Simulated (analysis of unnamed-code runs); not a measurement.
# Gap states of V_Pd in a monolayer of PdCl₂

A Pd vacancy (V_Pd) in a single layer of PdCl₂, cut from the P2₁/c crystal, in a cell of 36 atoms before the defect (PBE). None of the levels drawn is filled.

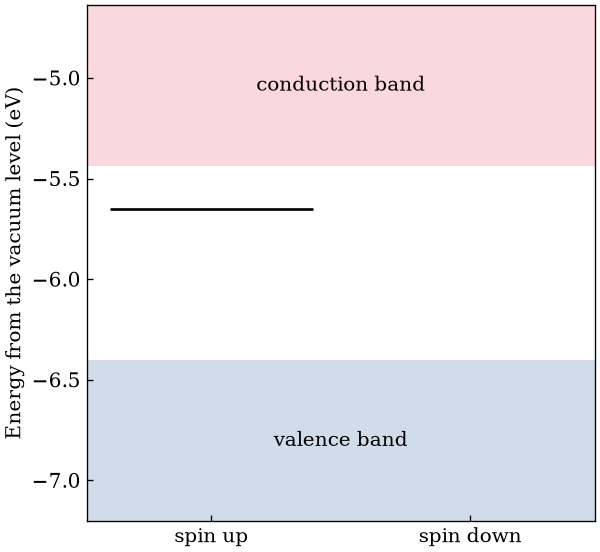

The host's gap runs from 6.40 to 5.44 eV below the vacuum, so it is 0.97 eV wide. PBE makes the gap too small as a rule. More than 0.15 eV from its edges the defect has no filled level, and one empty one, 0.75 eV (spin up) above the valence edge. The neutral defect costs 0.53 eV under Cl-rich and 2.12 eV under Pd-rich conditions. A state with 0 μB lies only 0.12 eV higher, so which of them is lowest can hang on the functional. Six more levels (six empty) lie closer to the band edges and are left out, since in such a cell they can't be told from the host's. The layer was cut from the bulk crystal; whether it can stand alone isn't tested. These are one-particle levels of the neutral defect at the zone centre; they show where charge could go, not at which Fermi level the charge changes.

Unless a measurement is named, the values are calculated.

Measured cost of this study's runs, whether or not they are used above (cutoff 420 eV), all on 4 threads of Arm Neoverse V1, shared host:

| run | level | formula | atoms | k-mesh | wall time |
| --- | --- | --- | --- | --- | --- |
| cell relaxation | PBE | PdCl2 | 6 | 5×8×1 | 2.2 min |
| SCF | PBE | PdCl2 | 36 | 1×1×1 | 9.6 s |
| relaxation of atoms | PBE | PdCl2 | 36 | 1×1×1 | 52 s |
| SCF and bands | PBE | PdCl2 | 6 | 2×3×1 | 18 s |
| relaxation of atoms | PBE | Pd11Cl24 | 35 | 1×1×1 | 2.5 min |
| relaxation of atoms | PBE, spin-polarised | Pd11Cl24 | 35 | 1×1×1 | 9.1 min |
| SCF | PBE | Pd11Cl24 | 35 | 1×1×1 | 58 s |
| SCF and DOS | PBE, spin-polarised | Pd11Cl24 | 35 | 1×1×1 | 3.1 min |
